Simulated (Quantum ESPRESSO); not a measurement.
## Magnetic state of FeI2 from several starts: run 1 (ferro +)

Quantum ESPRESSO 7.5; PBE with U = 4.5 eV on Fe d (ortho-atomic projectors); plane waves with GBRV 1.5 PBE potentials, no spin-orbit coupling.

The database entry behind the starting cell has ideal inner coordinates that were not refined, so it need not match the best structure at ambient conditions.

The signs are those of the starting moments on the seeded atoms, the atoms that are given a moment.

pw.in

```
&CONTROL
  calculation = 'scf'
  prefix = 'pwscf'
  outdir = './tmp'
  pseudo_dir = './pseudo'
  disk_io = 'nowf'
/
&SYSTEM
  ibrav = 0
  celldm(1) = 8
  nat = 3
  ntyp = 2
  ecutwfc = 40
  ecutrho = 280
  nbnd = 24
  occupations = 'smearing'
  smearing = 'fd'
  degauss = 0.00367493
  nspin = 2
  starting_magnetization(1) = 0.25
  starting_magnetization(2) = 0
/
&ELECTRONS
  conv_thr = 6d-09
  electron_maxstep = 150
  mixing_beta = 0.3
/
ATOMIC_SPECIES
Fe     55.8450 fe_pbe_v1.5.uspp.F.UPF
I     126.9045 i_pbe_v1.uspp.F.UPF
CELL_PARAMETERS alat
   0.9543116929360    0.0000000000000    0.0000000000000
  -0.4771558464680    0.8264581692137    0.0000000000000
   0.0000000000000    0.0000000000000    1.5944564176530
ATOMIC_POSITIONS crystal
Fe      0.0000000000    0.0000000000    0.0000000000
I       0.3333333333    0.6666666667    0.2500000000
I       0.6666666667    0.3333333333    0.7500000000
K_POINTS automatic
6 6 6 0 0 0
HUBBARD {ortho-atomic}
U Fe-3d 4.5000
```

Run with:

```
$ OMP_NUM_THREADS=1 mpirun -n 4 pw.x -nk 4 -in pw.in > pw.out
```

**Question.** What does this run give for the spin moment in the atom's sphere?

The site moments add up to 3.84 μB, near the cell's 4.00 μB; the rest lies between the atoms. Symmetry leaves 2 kinds of site among the 3 atoms, and equivalent atoms carry values of equal size.

Spin moment in the atom's sphere by atom:

```csv
atom,spin moment in the atom's sphere (μB)
Fe1,3.62
I2,0.11
I3,0.11
```

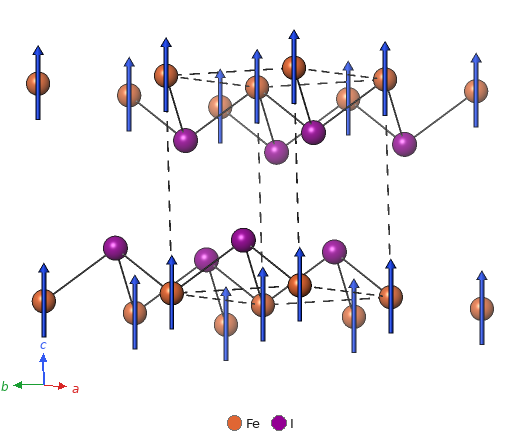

Spin moment in the atom's sphere as arrows, the longest 3.62 μB. Up and down stand for the sign. Arrows give size and sign along the axis of quantisation, drawn up and down the page. Bonds to atoms that aren't drawn are left out. 2×2×1 cells are drawn. Some periodic images of atoms are drawn too.

Numbers from this step:

```yaml
magnetization: 4 μB
absolute_magnetization: 4.031 μB
final_state: ferromagnetic
```

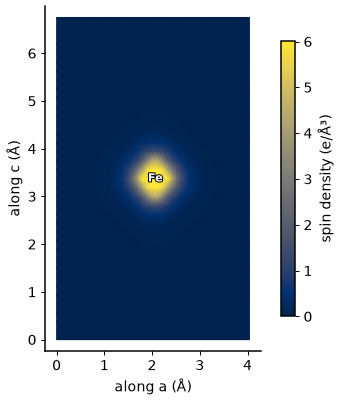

Spin density in the ac plane at fractional y = 0.000, with atoms of Fe within 0.2 Å of it. The map starts off the cell's origin, so that atoms lie inside it.

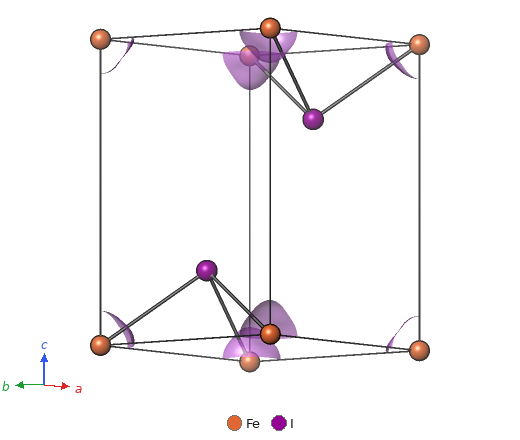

Surface of spin density = 0.5 e/Å³, which holds about 70 % of the integral of its size. Bonds to atoms that aren't drawn are left out.

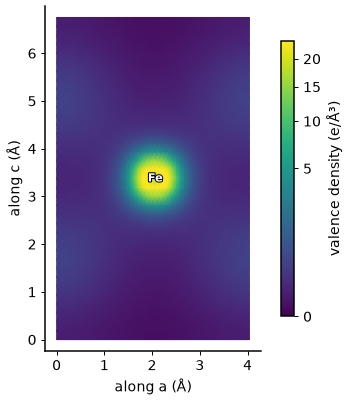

Valence density in the ac plane at fractional y = 0.000, with atoms of Fe within 0.2 Å of it. It is the smooth field of the valence electrons, not physical close to the nuclei. The colour scale is stretched toward low values.

Measured cost of this study's runs, whether or not they are used above (Quantum ESPRESSO's pw.x, SCF, FeI2, cutoff 544.2 eV), all on 4 MPI ranks of Intel Xeon at 2.50GHz (Skylake/Cascade Lake), shared host:

| level | atoms | k-mesh | wall time |
| --- | --- | --- | --- |
| PBE+U, spin-polarised | 3 | 6×6×6 | 71 s |
| PBE+U, spin-polarised | 6 | 6×3×6 | 18 min |
| PBE+U | 3 | 6×6×6 | 33 s |

[Logs and program files are shortened in this print: banners, set-up blocks, solver, clock and traceback lines can be left out without a mark of their own.]

[Logs are printed without paths, hosts, clocks, repeated set-up lines and the standing remarks that a program may print on its own settings, such as how far it seeks lower states.]

[Hosts, paths, dates, database ids (printed as entryN), source tags and the programs' standing remarks are cut or masked in the printed files.]

[Where a cell is said to come from a database of computed structures, the database is the Materials Project.]
